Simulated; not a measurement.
# Single-point calculation of InGa3N4

System: InGa3N4 (8 atoms in the cell).
Method: DFT r2SCAN, scalar-relativistic, plane waves, PAW, no spin polarisation.

The structure derives from a Materials Project entry. It belongs to a series of runs on one base structure; here: strain -0.080 along x and y, -0.080 along z, atoms carried along. Figures and captions count atoms from 1; the log counts them from 0 in places.

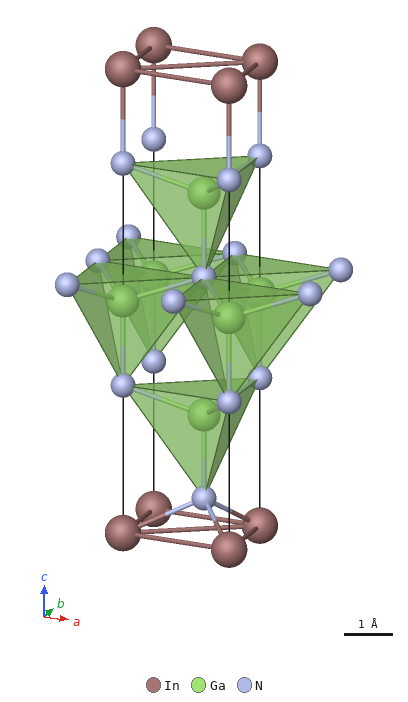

Figure 1. The structure (polyhedral view of the cell of the calculation, seen slightly off an axis; polyhedra are completed across the faces of the cell). An atom can appear more than once, as a periodic image.

The input
```yaml
crystal:
  lattice:
    - [3.0055446851, 0.0, 0.0]
    - [-1.5027723426, 2.6028780495, 0.0]
    - [0.0, 0.0, 9.8612525629]
  atoms:
    - { symbol: In, position: [0.0, 0.0, 0.998179712] }
    - { symbol: Ga, position: [0.6666666667, 0.3333333333, 0.2594853145] }
    - { symbol: Ga, position: [0.6666666667, 0.3333333333, 0.7377092303] }
    - { symbol: Ga, position: [0.0, 0.0, 0.4984600073] }
    - { symbol: "N", position: [0.6666666667, 0.3333333333, 0.0800988601] }
    - { symbol: "N", position: [0.6666666667, 0.3333333333, 0.5559748539] }
    - { symbol: "N", position: [0.0, 0.0, 0.3167826182] }
    - { symbol: "N", position: [0.0, 0.0, 0.7951104036] }
basis:
  ecutwfc: 500
kpoints:
  mp_grid: { grid: [12, 12, 4] }
hamiltonian:
  xc: r2scan
scf:
  occupations: { method: gaussian, width: 0.05 }
output:
  forces: true
  stress: true
  eigenvalues: true
  write_density: true
  write_potential: true
  elf: true
  volumetric_format: npy
```

Launched with:
```bash
dft run input.yaml --threads 2 --pin off --max-ram 5120MiB --backend cpu --events-out ev --progress --plain --runs-dir out
```

What the program printed
```
Engine: dft, x86_64-unknown-linux-gnu
Pseudopotentials: kind: paw
Pseudopotential: In, paw, valence charge 13, recommended cutoff 500 eV (meta_gga), In.paw
Pseudopotential: Ga, paw, valence charge 13, recommended cutoff 500 eV (meta_gga), Ga.paw
Pseudopotential: N, paw, valence charge 5, recommended cutoff 500 eV (meta_gga), N.paw
Functional definition: r2SCAN
  parameter k0 = 0.174
  parameter k1 = 0.065
  parameter a1 = 4.9479
  exchange = r2scan_x(k0 = k0, k1 = k1, a1 = a1)
  correlation = r2scan_c
Crystal: 8 atoms, lattice volume = 77.145 Å³
Basis set: ecut = 500 eV, 1979 PW (Γ), exchange–correlation on 96×96×288 points (64 copies of the dense FFT grid, shifted against one another)
Bands: 44, of which v1, the nominal top of the filled ones, is band 36 counted from 1 (35 counted from 0)
Symmetry: 6 space group operations
Space group: P3m1 (ITA 156), of the structure as read, at distance tolerance 4.3e-5 Å
k-points: 69 of 576 (time reversal used)
Non-local potential: In, projectors of the file, l = 0: 2, l = 1: 2, l = 2: 2, l = 3: 2
Non-local potential: Ga, projectors of the file, l = 0: 2, l = 1: 2, l = 2: 3, l = 3: 1
Non-local potential: N, projectors of the file, l = 0: 2, l = 1: 2, l = 2: 1
PAW form: soft (Blöchl's): semilocal exchange-correlation on the pseudo side does not see the compensation charge
PAW frozen core: In, regenerated for the run's functional (the file was generated under x = pbe(κ = 0.804, μ = 0.2195149727645171), c = pbe(β = 0.06672455060314922))
PAW frozen core: Ga, regenerated for the run's functional (the file was generated under x = pbe(κ = 0.804, μ = 0.2195149727645171), c = pbe(β = 0.06672455060314922))
PAW frozen core: N, regenerated for the run's functional (the file was generated under x = pbe(κ = 0.804, μ = 0.2195149727645171), c = pbe(β = 0.06672455060314922))
PAW one-centre angular grid: In, 590 points (default); XC on 289 of its mesh's 2783 points in the sphere
PAW one-centre angular grid: Ga, 590 points (default); XC on 160 Gauss nodes
PAW one-centre angular grid: N, 302 points (default); XC on 160 Gauss nodes
Initial density: superposition of atomic densities (neutral atoms: chi_scale 0, normalization atom), corrected by the library's trained network
Initial wavefunctions: pseudopotential atomic-orbital guess
Functional: x = r2scan, c = r2scan; τ floored in thin density (d = 2e-4 eV/Å³)
SCF iter   1: F=—  HF=-18521.041430 eV  |F-HF|=—  |Δ(HF+E_count)|=         —  Δρ=1.29e-2  dr2=7.93e-2  dr2_τ=7.76e-1  ethr=1.77e-3  ⟨swp⟩=6.8  Hψ=13822  notcnv=0  defer=32
preconditioner: auto → Resta (q_TF=auto, 2.697 Å⁻¹)  ε∞=4.6  [insulator: Δε(μ)=2.055 eV  Ē_g=18.941 eV  σ=0.050 eV  W_gap=1.00  n_scr=26 (ndim 8)  ℏωp=35.9 eV  f_vac=0.000  D(μ)=0.00/eV (n_scr^D=0)  ε∞_Penn≈4.6]
SCF iter   2: F=—  HF=-18521.266014 eV  |F-HF|=—  |Δ(HF+E_count)|=   2.25e-1  Δρ=6.71e-3  dr2=2.72e-2  dr2_τ=1.05e-3  ethr=1.10e-4  ⟨swp⟩=3.0  Hψ=6665  notcnv=0  defer=227
SCF iter   3: F=—  HF=-18521.262390 eV  |F-HF|=—  |Δ(HF+E_count)|=   3.62e-3  Δρ=3.86e-3  dr2=6.78e-3  dr2_τ=2.38e-4  ethr=3.77e-5  ⟨swp⟩=2.9  Hψ=5303  notcnv=0  defer=227
SCF iter   4: F=—  HF=-18521.261774 eV  |F-HF|=—  |Δ(HF+E_count)|=   6.17e-4  Δρ=5.57e-4  dr2=1.55e-4  dr2_τ=2.02e-5  ethr=9.42e-6  ⟨swp⟩=2.3  Hψ=4296  notcnv=0  defer=227
SCF iter   5: F=—  HF=-18521.261824 eV  |F-HF|=—  |Δ(HF+E_count)|=   4.97e-5  Δρ=2.04e-4  dr2=2.93e-5  dr2_τ=4.43e-6  ethr=2.15e-7  ⟨swp⟩=2.0  Hψ=5276  notcnv=0  defer=227
SCF iter   6: F=—  HF=-18521.261823 eV  |F-HF|=—  |Δ(HF+E_count)|=   1.41e-7  Δρ=7.63e-5  dr2=3.13e-6  dr2_τ=4.30e-7  ethr=4.07e-8  ⟨swp⟩=2.0  Hψ=5361  notcnv=0  defer=227
SCF iter   7: F=—  HF=-18521.261824 eV  |F-HF|=—  |Δ(HF+E_count)|=   5.23e-7  Δρ=1.32e-5  dr2=1.08e-7  dr2_τ=3.75e-9  ethr=4.35e-9  ⟨swp⟩=2.0  Hψ=5012  notcnv=0  defer=227
SCF iter   8: F=-18521.261824 eV  HF=-18521.261824 eV  |F-HF|=8.52e-8  |Δ(HF+E_count)|=   6.12e-8  Δρ=7.28e-6  dr2=3.01e-8  dr2_τ=1.51e-9  ethr=1.39e-10  ⟨swp⟩=15.3  Hψ=25402  notcnv=0
SCF 1 converged in 8 iterations: F = -18521.261824 eV  dr2 = 3.01e-8
  greatest PAW one-centre occupation: 0.995 electrons in one spin orbital (limit 2), on the Ga atom at site 3 (counted from 0), in its partial waves of l = 2
SCF converged after 8 iterations
Free energy (F): -18521.261824 eV
Harris-Foulkes:  -18521.261824 eV  (|F-HF|=8.52e-8)
Internal energy: -18521.261824 eV  (E = F + TS)
E sigma→0 (E₀):  -18521.261824 eV
Fermi energy:    15.275408 eV
--- Per-component energies (eV) ---
  E_band       = 212.478958
  E_kinetic    = 1165.376655
  E_local      = -6481.420367  (includes V_loc(G=0)·N_el)
  E_nonlocal   = 1851.357652
  E_hartree    = 2986.935982
  E_xc         = -642.135507
  E_vxc        = -644.419346  (∫ρ·V_xc dr)
  E_paw        = -10727.510755  (= ΣΔE_a)
  E_vpaw       = -1688.721271  (= ΣTr[D̂ρ^β])
  E_aug_tail   = -0.000024  (compensation charges beyond the density's cutoff)
  E_vtau       = 36.436558  (kinetic-family band-sum trace: ∫τ·v_τ [+ j·A + Jᵃ·Aᵃ] dr)
  E_ewald      = -6672.753537
  E_core_change = -1.111922  (= ΣΔE_core)
  E_smearing   = -0.000000  (= −TS)
  E_closure    = 0.000000  (closes the sum)
  Σ components = -18521.261824   (vs F -18521.261824, Δ=0.00e0)
--- Forces (eV/Å), atoms counted from 1 ---
  atom   1  In     0.00000000    -0.00000000    -1.90117860
  atom   2  Ga     0.00000000    -0.00000000     0.58933358
  atom   3  Ga     0.00000000    -0.00000000     0.47288971
  atom   4  Ga     0.00000000     0.00000000     0.42521131
  atom   5  N      0.00000000     0.00000000     1.21498225
  atom   6  N      0.00000000     0.00000000    -0.41186959
  atom   7  N     -0.00000000     0.00000000    -0.45609699
  atom   8  N     -0.00000000     0.00000000     0.06674614
  max |Σ_I F_I| component: 1.78e-5 eV/Å
--- Stress (GPa, compression-positive) ---
       75.557752       0.000000       0.000000
        0.000000      75.557752       0.000000
        0.000000       0.000000      79.365049
  P = ⅓ Tr σ = 76.8269 GPa (768.269 kbar)
--- Band table (eV; the first three rows and the last of 69) ---
  k-point 0: bands = ["-5.0649", "-4.3452", "-4.1114", "-3.5771", "-0.7945", "-0.7945", "-0.7509", "-0.7257", "-0.7257", "-0.5515", "-0.5515", "-0.4322", "-0.2894", "-0.2894", "-0.2069", "-0.1908", "-0.1908", "0.0513", "0.0513", "0.1767", "0.1767", "0.3148", "0.3148", "1.5080", "5.0863", "9.3573", "9.5480", "12.1987", "12.1987", "12.8462", "12.8462", "13.2363", "13.2363", "13.6989", "14.1943", "14.1943", "16.3558", "19.2225", "19.4844", "19.7496", "22.7348", "24.4040", "25.0220", "25.1921"]
  k-point 1: bands = ["-5.0258", "-4.4912", "-3.9965", "-3.5849", "-0.7951", "-0.7951", "-0.7644", "-0.7252", "-0.7252", "-0.5513", "-0.5513", "-0.5112", "-0.2899", "-0.2899", "-0.1895", "-0.1895", "0.0492", "0.0492", "0.0495", "0.1776", "0.1776", "0.3150", "0.3150", "1.2091", "5.5603", "8.0203", "10.8576", "12.2228", "12.2228", "12.7622", "12.7622", "13.2204", "13.3114", "13.3114", "14.1792", "14.1792", "16.6757", "18.8467", "19.5981", "19.8222", "22.8060", "24.6239", "25.0085", "25.1805"]
  k-point 2: bands = ["-4.9724", "-4.6094", "-3.9222", "-3.5945", "-0.7957", "-0.7957", "-0.7777", "-0.7247", "-0.7247", "-0.5512", "-0.5512", "-0.5457", "-0.2904", "-0.2904", "-0.1883", "-0.1883", "0.0472", "0.0472", "0.1784", "0.1784", "0.3152", "0.3152", "0.4387", "0.7505", "6.5631", "6.7651", "12.0231", "12.2517", "12.2517", "12.2895", "12.6885", "12.6885", "13.3724", "13.3724", "14.1630", "14.1630", "17.0191", "18.5180", "19.6159", "19.8893", "22.8760", "24.8870", "25.1692", "25.1692"]
  k-point 68: bands = ["-3.8385", "-3.4276", "-3.3630", "-3.1043", "-0.7339", "-0.5230", "-0.4472", "-0.4468", "-0.3050", "-0.2876", "-0.2028", "-0.1767", "-0.1007", "-0.0587", "-0.0348", "-0.0066", "0.0617", "0.1099", "0.1741", "0.2287", "1.7187", "1.8142", "1.9978", "3.0285", "6.6320", "6.7811", "6.9976", "7.0848", "7.5688", "7.7560", "9.5138", "10.1202", "10.6442", "10.9548", "11.1067", "11.1541", "19.6425", "20.3882", "21.5408", "22.2959", "22.9375", "23.2518", "23.5351", "23.6571"]
```

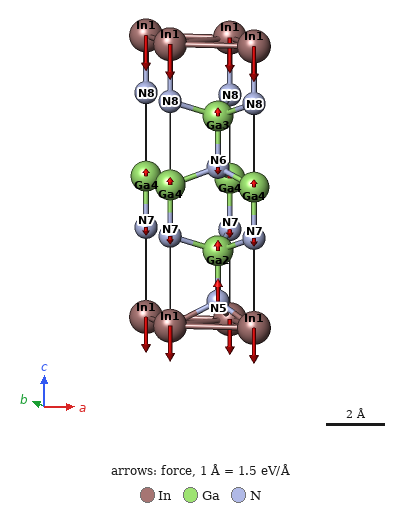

Figure 2. Forces on the atoms as red arrows (ball-and-stick view of the cell of the calculation, seen slightly off an axis; atoms are numbered from 1 in the order of the input); the smallest are left out. The largest act on In1 (1.90 eV/Å); N5 (1.21 eV/Å); Ga2 (0.59 eV/Å). The geometry is not a stationary point of this energy.

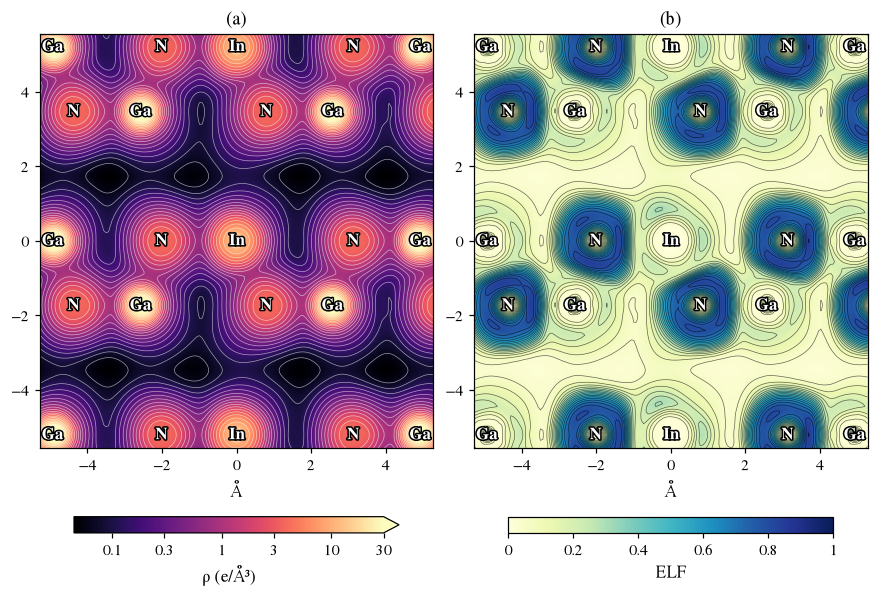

Figure 3. (a) valence charge density (pseudo); (b) electron localisation function on the (110) plane of the conventional cell. Ga–N (1.77 Å): ρ at the midpoint is about 1 e/Å³; the ELF is about 0.50 at the midpoint. In–N (1.91 Å): ρ at the midpoint is about 0.93 e/Å³; the ELF is about 0.25 at the midpoint. Ga–N (1.82 Å): ρ is about 0.94 e/Å³ halfway; the ELF is about 0.50 at the midpoint. In–N (2.00 Å): ρ is about 0.77 e/Å³ halfway; the ELF is about 0.25 at the midpoint. Away from the nuclei the density in this plane falls to 0.05 e/Å³ at its lowest. The fields are those of the smooth PAW valence density.

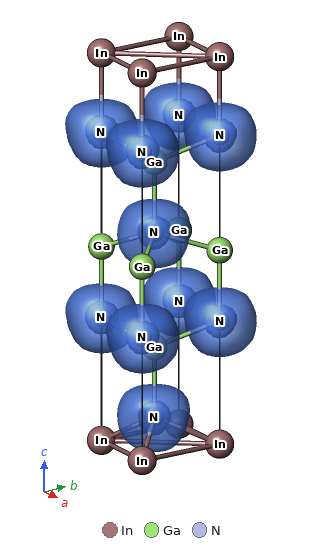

Figure 4. Isosurface of the electron localisation function at 0.65 (blue), seen slightly off an axis. Core shells and regions of very low density are left out. Sticks mark near contacts. The outline is the cell set on symmetry axes. Along the contacts the grid gives the following. Ga–N (1.77 Å): the ELF is about 0.50 at the midpoint. In–N (1.91 Å): the ELF is about 0.25 at the midpoint.

Summary

- outcome: converged
- space group (tolerance 0.01 Å): P3m1 (156)
- electrons treated: 72
- free energy: −18521.2618 eV
- Fermi energy: 15.275 eV
- gap on the k-point mesh: 2.16 eV
- pressure: 76.83 GPa
- largest force (length of the vector): 1.901 eV/Å
- hardware: 2 threads of Intel Xeon @ 2.50GHz (Skylake/Cascade Lake), 189 GiB of memory available, shared host
- wall time: 54 s (CPU time 1.7 min)
- peak memory: 0.65 GiB

The cell is under a pressure of 77 GPa at this level, so it is not at its equilibrium volume.
